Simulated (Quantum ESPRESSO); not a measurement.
# Zone-centre vibrations of LiBr

LiBr (space group Fm3̄m, No. 225), with a = 5.310 Å. The modes were computed with LDA in Quantum ESPRESSO (a plane-wave cutoff of 1007 eV and 8 × 8 × 8 k-points), at the computed lattice constants. Each line is drawn with a width of 6 cm⁻¹, chosen for the plot; the lines are those of transverse modes, and the longitudinal ones of polar modes lie higher.

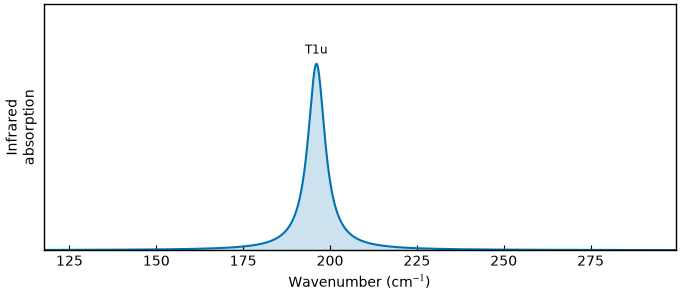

With two atoms in the primitive cell there are 3 optical modes. The two transverse ones lie at 196.1 cm⁻¹; the longitudinal one is lifted by its electric field.

Wall times in the study that this comes from, which may hold more runs than are used here (LDA, LiBr, 2 atoms, k-mesh 8×8×8, cutoff 74 Ry), on shared hosts:

| program | run | hardware | wall time |
| --- | --- | --- | --- |
| Quantum ESPRESSO's pw.x | SCF | 2 MPI ranks of Intel Xeon Platinum 8488C (Sapphire Rapids) | 4.6 s |
| Quantum ESPRESSO's ph.x | phonons by linear response | 2 MPI ranks of Intel Xeon Platinum 8488C (Sapphire Rapids) | 2.9 min |
| Quantum ESPRESSO's dynmat.x | zone-centre modes, IR and Raman | 1 thread of Intel Xeon Platinum 8488C (Sapphire Rapids) | 0.67 s |

Each time is that of one step. Some steps read the files of earlier runs, which need not all be listed here.

[This study's Quantum ESPRESSO runs used a patched development version (8.0dev).]
